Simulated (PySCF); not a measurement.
## Run report: CO$_{2}$, geometry relaxation (part 1 of 3)

The run: geometry relaxation of CO$_{2}$. Method and program: B3LYP/def2-TZVP, RKS (PySCF 2.14.0).

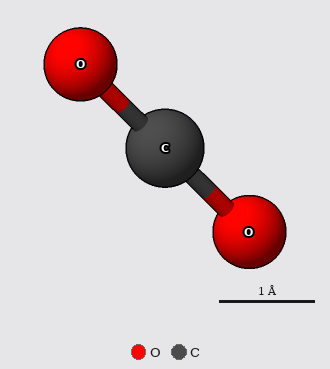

**Figure 1.** The starting structure (ball-and-stick view, seen at an oblique angle).

## Input file (run.py)
```python
# CO2
import numpy
from pyscf import gto, dft, symm
from pyscf.hessian import thermo
from pyscf.geomopt.geometric_solver import kernel as optimise

mol = gto.M(
    atom='''
O    0.000000   0.000000  -1.405001
C    0.000000   0.000000   0.000000
O    0.000000   0.000000   1.405001
''',
    max_memory=2480,
    basis='def2-tzvp',
    verbose=4,
)

myscf = dft.RKS(mol, xc='b3lyp')
myscf.max_cycle = 100
converged, mol_eq = optimise(myscf, maxsteps=100)
print('converged:', converged)
print(mol_eq.tostring())

myscf.reset(mol_eq)
mol = mol_eq
myscf.kernel()
etot = myscf.e_tot
print('E(%s) = %.9f' % ('B3LYP', etot))
hess = myscf.Hessian().kernel()
modes = thermo.harmonic_analysis(mol, hess)
print('frequencies (1/cm)', numpy.round(modes['freq_wavenumber'], 1))
symm.geom.TOLERANCE = 1e-3  # for the symmetry number
th = thermo.thermo(myscf, modes['freq_au'], 298.15, 101325)
thermo.dump_thermo(mol, th)
```

Hardware: 1 thread of Arm Neoverse N1, 80 GiB of memory available, shared host.

Command:
```bash
OMP_NUM_THREADS=1 python run.py
```

## Log
```
PySCF version 2.14.0

[INPUT] num. atoms = 3
[INPUT] num. electrons = 22
[INPUT] charge = 0
[INPUT] spin (= nelec alpha-beta = 2S) = 0
[INPUT] symmetry False subgroup None
[INPUT] Mole.unit = angstrom
[INPUT] Symbol           X                Y                Z      unit          X                Y                Z       unit  Magmom
[INPUT]  1 O      0.000000000000   0.000000000000  -1.405001000000 AA    0.000000000000   0.000000000000  -2.655067094740 Bohr   0.0
[INPUT]  2 C      0.000000000000   0.000000000000   0.000000000000 AA    0.000000000000   0.000000000000   0.000000000000 Bohr   0.0
[INPUT]  3 O      0.000000000000   0.000000000000   1.405001000000 AA    0.000000000000   0.000000000000   2.655067094740 Bohr   0.0

nuclear repulsion = 48.2097044754844
number of shells = 33
number of NR pGTOs = 138
number of NR cGTOs = 93
basis = def2-tzvp
ecp = {}
Create scanner for <class 'pyscf.grad.rks.Gradients'>
Create scanner for <class 'pyscf.dft.rks.RKS'>

#|     Arguments passed to driver run_optimizer():      |#
customengine              <pyscf.geomopt.geometric_solver.PySCFEngine object>
maxiter                   100
----------------------------------------------------------
Custom engine selected.
Bonds will be generated from interatomic distances less than 1.20 times sum of covalent radii
9 internal coordinates being used (instead of 9 Cartesians)
Internal coordinate system (atoms numbered from 1):
Distance 1-2
Distance 2-3
LinearAngleX 1-2-3
LinearAngleY 1-2-3
Translation-X 1-3
Translation-Y 1-3
Translation-Z 1-3
Rotation-A 1-3
Rotation-B 1-3
Rotation-C 1-3
<class 'geometric.internal.Distance'> : 2
<class 'geometric.internal.LinearAngle'> : 2
<class 'geometric.internal.TranslationX'> : 1
<class 'geometric.internal.TranslationY'> : 1
<class 'geometric.internal.TranslationZ'> : 1
<class 'geometric.internal.RotationA'> : 1
<class 'geometric.internal.RotationB'> : 1
<class 'geometric.internal.RotationC'> : 1
> ===== Optimization Info: ====
> Job type: Energy minimization
> Maximum number of optimization cycles: 100
> Initial / maximum trust radius (Angstrom): 0.100 / 0.300
> Convergence Criteria:
> Will converge when all 5 criteria are reached:
>  |Delta-E| < 1.00e-06
>  RMS-Grad  < 3.00e-04
>  Max-Grad  < 4.50e-04
>  RMS-Disp  < 1.20e-03
>  Max-Disp  < 1.80e-03
> === End Optimization Info ===

Geometry optimization cycle 1
Cartesian coordinates (Angstrom)
 Atom        New coordinates             dX        dY        dZ
   O   0.000000   0.000000  -1.405001    0.000000  0.000000  0.000000
   C   0.000000   0.000000   0.000000    0.000000  0.000000  0.000000
   O   0.000000   0.000000   1.405001    0.000000  0.000000  0.000000

WARN: Mole.unit (angstrom) is changed to Bohr

New geometry
   1 O      0.000000000000   0.000000000000  -1.405001000000 AA    0.000000000000   0.000000000000  -2.655067094740 Bohr
   2 C      0.000000000000   0.000000000000   0.000000000000 AA    0.000000000000   0.000000000000   0.000000000000 Bohr
   3 O      0.000000000000   0.000000000000   1.405001000000 AA    0.000000000000   0.000000000000   2.655067094740 Bohr

******** <class 'pyscf.scf.hf.RKS_Scanner'> ********
method = RKS_Scanner
initial guess = minao
damping factor = 0
level_shift factor = 0
DIIS = <class 'pyscf.scf.diis.CDIIS'>
diis_start_cycle = 1
diis_space = 8
diis_damp = 0
SCF conv_tol = 1e-09
SCF conv_tol_grad = None
SCF max_cycles = 100
direct_scf = True
direct_scf_tol = 1e-13
XC library pyscf.dft.libxc version 7.0.0
    S. Lehtola, C. Steigemann, M. J.T. Oliveira, and M. A.L. Marques.,  SoftwareX 7, 1–5 (2018)
XC functionals = b3lyp
    P. J. Stephens, F. J. Devlin, C. F. Chabalowski, and M. J. Frisch.,  J. Phys. Chem. 98, 11623 (1994)
radial grids:
    Treutler-Ahlrichs [JCP 102, 346 (1995); DOI:10.1063/1.469408] (M4) radial grids

becke partition: Becke, JCP 88, 2547 (1988); DOI:10.1063/1.454033
pruning grids: <function nwchem_prune>
grids dens level: 3
symmetrized grids: False
atomic radii adjust function: <function treutler_atomic_radii_adjust>
small_rho_cutoff = 0
Set gradient conv threshold to 3.16228e-05
Initial guess from minao.
tot grids = 42288
init E= -188.425774314303
  HOMO = -0.390263988851689  LUMO = -0.0960559468743014  gap/eV = 8.00581
cycle= 1 E= -188.226041305684  delta_E=  0.2  |g|= 1.17  |ddm|= 1.54
  HOMO = -0.259212004548671  LUMO = -0.125642033587342  gap/eV = 3.63462
cycle= 2 E= -186.092075511004  delta_E= 2.13  |g|= 3.45  |ddm|=  1.9
  HOMO = -0.361093461532449  LUMO = -0.104425286209189  gap/eV = 6.98430
cycle= 3 E= -188.522087791337  delta_E= -2.43  |g|= 0.17  |ddm|= 1.39
  HOMO = -0.380666334785375  LUMO = -0.117671734631659  gap/eV = 7.15645
cycle= 4 E= -188.526319728085  delta_E= -0.00423  |g|= 0.0514  |ddm|= 0.0826
  HOMO = -0.374119638116983  LUMO = -0.107518714536634  gap/eV = 7.25458
cycle= 5 E= -188.526897416294  delta_E= -0.000578  |g|= 0.015  |ddm|= 0.0271
  HOMO = -0.374938944354013  LUMO = -0.107618150566632  gap/eV = 7.27417
cycle= 6 E= -188.526933782391  delta_E= -3.64e-05  |g|= 0.00481  |ddm|= 0.00409
  HOMO = -0.37498051570948  LUMO = -0.107390085654055  gap/eV = 7.28151
cycle= 7 E= -188.526938325678  delta_E= -4.54e-06  |g|= 0.000455  |ddm|= 0.0019
  HOMO = -0.374999633091014  LUMO = -0.107380535610245  gap/eV = 7.28229
cycle= 8 E= -188.526938365212  delta_E= -3.95e-08  |g|= 2.02e-05  |ddm|= 0.000191
  HOMO = -0.374999236363944  LUMO = -0.107381173841476  gap/eV = 7.28226
cycle= 9 E= -188.52693836529  delta_E= -7.78e-11  |g|= 1.64e-06  |ddm|= 7.94e-06
  HOMO = -0.374999019840056  LUMO = -0.107381335863112  gap/eV = 7.28225
Extra cycle  E= -188.526938365286  delta_E= 3.78e-12  |g|= 4.8e-06  |ddm|= 2.57e-06
converged SCF energy = -188.526938365286

******** <class 'pyscf.grad.rhf.Gradients_Scanner'> for <class 'pyscf.scf.hf.RKS_Scanner'> ********
unit = Eh/Bohr
grid_response = False
--------------- RKS_Scanner gradients ---------------
         x                y                z
0 O    -0.0000000000    -0.0000000000    -0.2302679090
1 C    -0.0000000000     0.0000000000    -0.0000000001
2 O    -0.0000000000    -0.0000000000     0.2302679091
----------------------------------------------
cycle 1: E = -188.526938365  dE = -188.527  norm(grad) = 0.325648
Step    0 : Gradient = 1.880e-01/2.303e-01 (rms/max) Energy = -188.5269383653
Hessian Eigenvalues: 5.00000e-02 5.00000e-02 5.00000e-02 ... 2.50000e-01 4.48017e-01 4.48017e-01

Geometry optimization cycle 2
Cartesian coordinates (Angstrom)
 Atom        New coordinates             dX        dY        dZ
   O   0.000000   0.000000  -1.282527    0.000000  0.000000  0.122474
   C   0.000000   0.000000   0.000000    0.000000  0.000000  0.000000
   O   0.000000   0.000000   1.282527    0.000000  0.000000 -0.122474
New geometry
   1 O      0.000000000000   0.000000000000  -1.282526512868 AA    0.000000000000   0.000000000000  -2.423623856814 Bohr
   2 C      0.000000000000   0.000000000000   0.000000000022 AA    0.000000000000   0.000000000000   0.000000000042 Bohr
   3 O      0.000000000000   0.000000000000   1.282526512846 AA    0.000000000000   0.000000000000   2.423623856772 Bohr

******** <class 'pyscf.scf.hf.RKS_Scanner'> ********
method = RKS_Scanner
initial guess = minao
damping factor = 0
level_shift factor = 0
DIIS = <class 'pyscf.scf.diis.CDIIS'>
diis_start_cycle = 1
diis_space = 8
diis_damp = 0
SCF conv_tol = 1e-09
SCF conv_tol_grad = None
SCF max_cycles = 100
direct_scf = True
direct_scf_tol = 1e-13
XC library pyscf.dft.libxc version 7.0.0
    S. Lehtola, C. Steigemann, M. J.T. Oliveira, and M. A.L. Marques.,  SoftwareX 7, 1–5 (2018)
XC functionals = b3lyp
    P. J. Stephens, F. J. Devlin, C. F. Chabalowski, and M. J. Frisch.,  J. Phys. Chem. 98, 11623 (1994)
radial grids:
    Treutler-Ahlrichs [JCP 102, 346 (1995); DOI:10.1063/1.469408] (M4) radial grids

becke partition: Becke, JCP 88, 2547 (1988); DOI:10.1063/1.454033
pruning grids: <function nwchem_prune>
grids dens level: 3
symmetrized grids: False
atomic radii adjust function: <function treutler_atomic_radii_adjust>
small_rho_cutoff = 0
Set gradient conv threshold to 3.16228e-05
tot grids = 42288
init E= -188.88599944386
  HOMO = -0.280424045390094  LUMO = 0.061384214831215  gap/eV = 9.30108
cycle= 1 E= -188.606391022209  delta_E= 0.28  |g|= 0.27  |ddm|= 0.298
  HOMO = -0.388968965883943  LUMO = -0.0925965587427369  gap/eV = 8.06470
cycle= 2 E= -188.569784677739  delta_E= 0.0366  |g|= 0.529  |ddm|= 0.412
  HOMO = -0.395945902823493  LUMO = -0.0651039681415854  gap/eV = 9.00267
cycle= 3 E= -188.621879778257  delta_E= -0.0521  |g|= 0.0981  |ddm|= 0.242
  HOMO = -0.379465114521466  LUMO = -0.0517281375829467  gap/eV = 8.91818
cycle= 4 E= -188.623413202574  delta_E= -0.00153  |g|= 0.00465  |ddm|= 0.0437
  HOMO = -0.37919236250403  LUMO = -0.0514726496282723  gap/eV = 8.91771
cycle= 5 E= -188.623416297951  delta_E= -3.1e-06  |g|= 0.00106  |ddm|= 0.00329
  HOMO = -0.378998471970895  LUMO = -0.0511797666400022  gap/eV = 8.92040
cycle= 6 E= -188.623416539955  delta_E= -2.42e-07  |g|= 0.000103  |ddm|= 0.000687
  HOMO = -0.37902364419107  LUMO = -0.0512083785159605  gap/eV = 8.92031
cycle= 7 E= -188.623416542405  delta_E= -2.45e-09  |g|= 9.95e-06  |ddm|= 7.17e-05
  HOMO = -0.379024369511531  LUMO = -0.0512088270758758  gap/eV = 8.92032
cycle= 8 E= -188.623416542425  delta_E= -2.05e-11  |g|= 2.69e-07  |ddm|= 7.18e-06
  HOMO = -0.379024310221429  LUMO = -0.051208782186843  gap/eV = 8.92031
Extra cycle  E= -188.623416542425  delta_E= 1.71e-13  |g|= 6.18e-07  |ddm|= 3.91e-07
converged SCF energy = -188.623416542425

******** <class 'pyscf.grad.rhf.Gradients_Scanner'> for <class 'pyscf.scf.hf.RKS_Scanner'> ********
unit = Eh/Bohr
grid_response = False
--------------- RKS_Scanner gradients ---------------
         x                y                z
0 O    -0.0000000000     0.0000000000    -0.1735011546
1 C    -0.0000000000    -0.0000000000     0.0000001836
2 O     0.0000000000    -0.0000000000     0.1735009710
----------------------------------------------
cycle 2: E = -188.623416542  dE = -0.0964782  norm(grad) = 0.245368
Step    1 : Displace = 1.000e-01/1.225e-01 (rms/max) Trust = 1.000e-01 (=) Grad = 1.417e-01/1.735e-01 (rms/max) E (change) = -188.6234165424 (-9.648e-02) Quality = 1.168
Hessian Eigenvalues: 5.00000e-02 5.00000e-02 5.00000e-02 ... 2.50000e-01 2.50000e-01 4.48017e-01

Geometry optimization cycle 3
Cartesian coordinates (Angstrom)
 Atom        New coordinates             dX        dY        dZ
   O   0.000000  -0.000000  -1.109321    0.000000 -0.000000  0.173205
   C   0.000000   0.000000  -0.000000    0.000000  0.000000 -0.000000
   O  -0.000000   0.000000   1.109321   -0.000000  0.000000 -0.173205
New geometry
   1 O      0.000000000000  -0.000000000000  -1.109321378759 AA    0.000000000000  -0.000000000000  -2.096313589979 Bohr
   2 C      0.000000000000   0.000000000000  -0.000000106674 AA    0.000000000000   0.000000000000  -0.000000201584 Bohr
   3 O     -0.000000000000   0.000000000000   1.109321485430 AA   -0.000000000000   0.000000000000   2.096313791558 Bohr

******** <class 'pyscf.scf.hf.RKS_Scanner'> ********
method = RKS_Scanner
initial guess = minao
damping factor = 0
level_shift factor = 0
DIIS = <class 'pyscf.scf.diis.CDIIS'>
diis_start_cycle = 1
diis_space = 8
diis_damp = 0
SCF conv_tol = 1e-09
SCF conv_tol_grad = None
SCF max_cycles = 100
direct_scf = True
direct_scf_tol = 1e-13
XC library pyscf.dft.libxc version 7.0.0
    S. Lehtola, C. Steigemann, M. J.T. Oliveira, and M. A.L. Marques.,  SoftwareX 7, 1–5 (2018)
XC functionals = b3lyp
    P. J. Stephens, F. J. Devlin, C. F. Chabalowski, and M. J. Frisch.,  J. Phys. Chem. 98, 11623 (1994)
radial grids:
    Treutler-Ahlrichs [JCP 102, 346 (1995); DOI:10.1063/1.469408] (M4) radial grids

becke partition: Becke, JCP 88, 2547 (1988); DOI:10.1063/1.454033
pruning grids: <function nwchem_prune>
grids dens level: 3
symmetrized grids: False
atomic radii adjust function: <function treutler_atomic_radii_adjust>
small_rho_cutoff = 0
Set gradient conv threshold to 3.16228e-05
tot grids = 42288
init E= -189.087695634647
  HOMO = -0.238212751939032  LUMO = 0.139101229033905  gap/eV = 10.26724
cycle= 1 E= -188.636431162335  delta_E= 0.451  |g|= 0.314  |ddm|= 0.434
  HOMO = -0.409530294657181  LUMO = -0.00211324323677916  gap/eV = 11.08638
cycle= 2 E= -188.631903585184  delta_E= 0.00453  |g|= 0.383  |ddm|= 0.464
  HOMO = -0.398894099191158  LUMO = 0.0175291183241804  gap/eV = 11.33145
cycle= 3 E= -188.657193816338  delta_E= -0.0253  |g|= 0.0851  |ddm|= 0.191
  HOMO = -0.384331330570506  LUMO = 0.0221895179974005  gap/eV = 11.06200
cycle= 4 E= -188.658282665684  delta_E= -0.00109  |g|= 0.00814  |ddm|= 0.038
  HOMO = -0.384433371060529  LUMO = 0.0226849232545696  gap/eV = 11.07825
cycle= 5 E= -188.658291911598  delta_E= -9.25e-06  |g|= 0.000783  |ddm|= 0.00407
  HOMO = -0.384186382945805  LUMO = 0.0228140840149962  gap/eV = 11.07505
cycle= 6 E= -188.658292032624  delta_E= -1.21e-07  |g|= 7.88e-05  |ddm|= 0.000623
  HOMO = -0.38420698206418  LUMO = 0.0228050947245642  gap/eV = 11.07536
cycle= 7 E= -188.65829203387  delta_E= -1.25e-09  |g|= 9.92e-06  |ddm|= 5.42e-05
  HOMO = -0.384208092205686  LUMO = 0.0228047350343594  gap/eV = 11.07538
cycle= 8 E= -188.658292033858  delta_E= 1.21e-11  |g|= 1.28e-05  |ddm|= 8.78e-06
  HOMO = -0.384208164565495  LUMO = 0.0228047136874636  gap/eV = 11.07538
Extra cycle  E= -188.65829203372  delta_E= 1.37e-10  |g|= 3.08e-05  |ddm|= 1.81e-05
converged SCF energy = -188.65829203372

******** <class 'pyscf.grad.rhf.Gradients_Scanner'> for <class 'pyscf.scf.hf.RKS_Scanner'> ********
unit = Eh/Bohr
grid_response = False
--------------- RKS_Scanner gradients ---------------
         x                y                z
0 O    -0.0000000000     0.0000000000     0.1295894712
1 C     0.0000000000     0.0000000000    -0.0000113161
2 O    -0.0000000000    -0.0000000000    -0.1295781551
----------------------------------------------
cycle 3: E = -188.658292034  dE = -0.0348755  norm(grad) = 0.183259
Step    2 : Displace = 1.414e-01/1.732e-01 (rms/max) Trust = 1.414e-01 (+) Grad = 1.058e-01/1.296e-01 (rms/max) E (change) = -188.6582920337 (-3.488e-02) Quality = 0.399
Hessian Eigenvalues: 5.00000e-02 5.00000e-02 5.00000e-02 ... 2.50000e-01 4.48017e-01 9.25987e-01

Geometry optimization cycle 4
Cartesian coordinates (Angstrom)
 Atom        New coordinates             dX        dY        dZ
   O   0.000000  -0.000000  -1.183376   -0.000000  0.000000 -0.074055
   C   0.000000   0.000000   0.000002    0.000000 -0.000000  0.000003
   O   0.000000   0.000000   1.183374    0.000000  0.000000  0.074052
New geometry
   1 O      0.000000000000  -0.000000000000  -1.183376422054 AA    0.000000000000  -0.000000000000  -2.236257339951 Bohr
   2 C      0.000000000000   0.000000000000   0.000002458262 AA    0.000000000000   0.000000000000   0.000004645442 Bohr
   3 O      0.000000000000   0.000000000000   1.183373963058 AA    0.000000000000   0.000000000000   2.236252693121 Bohr

******** <class 'pyscf.scf.hf.RKS_Scanner'> ********
method = RKS_Scanner
initial guess = minao
damping factor = 0
level_shift factor = 0
DIIS = <class 'pyscf.scf.diis.CDIIS'>
diis_start_cycle = 1
diis_space = 8
diis_damp = 0
SCF conv_tol = 1e-09
SCF conv_tol_grad = None
SCF max_cycles = 100
direct_scf = True
direct_scf_tol = 1e-13
XC library pyscf.dft.libxc version 7.0.0
    S. Lehtola, C. Steigemann, M. J.T. Oliveira, and M. A.L. Marques.,  SoftwareX 7, 1–5 (2018)
XC functionals = b3lyp
    P. J. Stephens, F. J. Devlin, C. F. Chabalowski, and M. J. Frisch.,  J. Phys. Chem. 98, 11623 (1994)
radial grids:
    Treutler-Ahlrichs [JCP 102, 346 (1995); DOI:10.1063/1.469408] (M4) radial grids

becke partition: Becke, JCP 88, 2547 (1988); DOI:10.1063/1.454033
pruning grids: <function nwchem_prune>
grids dens level: 3
symmetrized grids: False
atomic radii adjust function: <function treutler_atomic_radii_adjust>
small_rho_cutoff = 0
Set gradient conv threshold to 3.16228e-05
tot grids = 42288
init E= -188.521346450975
  HOMO = -0.445549112116085  LUMO = -0.0571907343026225  gap/eV = 10.56777
cycle= 1 E= -188.665148249269  delta_E= -0.144  |g|= 0.109  |ddm|= 0.196
  HOMO = -0.370478614195405  LUMO = 0.0179790567513194  gap/eV = 10.57047
cycle= 2 E= -188.665397983414  delta_E= -0.00025  |g|= 0.109  |ddm|= 0.16
  HOMO = -0.377650661999644  LUMO = 0.00917182105292085  gap/eV = 10.52598
cycle= 3 E= -188.667498792458  delta_E= -0.0021  |g|= 0.042  |ddm|= 0.0671
  HOMO = -0.382396576530548  LUMO = 0.00757244596354823  gap/eV = 10.61160
cycle= 4 E= -188.667779210185  delta_E= -0.00028  |g|= 0.00413  |ddm|= 0.017
  HOMO = -0.382053209316348  LUMO = 0.00786800211044166  gap/eV = 10.61030
cycle= 5 E= -188.6677816041  delta_E= -2.39e-06  |g|= 0.000373  |ddm|= 0.00206
  HOMO = -0.382166391886117  LUMO = 0.00774027118503609  gap/eV = 10.60990
cycle= 6 E= -188.667781617731  delta_E= -1.36e-08  |g|= 0.000293  |ddm|= 0.000319
  HOMO = -0.382166783478485  LUMO = 0.00774005260879025  gap/eV = 10.60991
cycle= 7 E= -188.667781631872  delta_E= -1.41e-08  |g|= 9.19e-05  |ddm|= 0.00016
  HOMO = -0.382161960733221  LUMO = 0.00774567050669991  gap/eV = 10.60993
cycle= 8 E= -188.66778163343  delta_E= -1.56e-09  |g|= 3.56e-06  |ddm|= 4.07e-05
  HOMO = -0.382161415860767  LUMO = 0.00774601068881264  gap/eV = 10.60992
cycle= 9 E= -188.667781633431  delta_E= -1.71e-12  |g|= 5.16e-08  |ddm|= 1.87e-06
  HOMO = -0.382161435606381  LUMO = 0.0077459950580528  gap/eV = 10.60992
Extra cycle  E= -188.667781633431  delta_E= 1.14e-13  |g|= 4.48e-08  |ddm|= 8.17e-08
converged SCF energy = -188.667781633431

******** <class 'pyscf.grad.rhf.Gradients_Scanner'> for <class 'pyscf.scf.hf.RKS_Scanner'> ********
unit = Eh/Bohr
grid_response = False
--------------- RKS_Scanner gradients ---------------
         x                y                z
0 O     0.0000000000    -0.0000000000    -0.0469028360
1 C    -0.0000000000     0.0000000000     0.0000111311
2 O    -0.0000000000    -0.0000000000     0.0468917046
----------------------------------------------
cycle 4: E = -188.667781633  dE = -0.0094896  norm(grad) = 0.0663228
Step    3 : Displace = 6.046e-02/7.406e-02 (rms/max) Trust = 1.414e-01 (=) Grad = 3.829e-02/4.690e-02 (rms/max) E (change) = -188.6677816334 (-9.490e-03) Quality = 0.523
Hessian Eigenvalues: 5.00000e-02 5.00000e-02 5.00000e-02 ... 2.50000e-01 4.48017e-01 1.26111e+00
```

The PySCF run behind this (3 atoms in its input) took 2.8 min of wall time on one thread of Arm Neoverse N1. The machine was shared with other jobs.
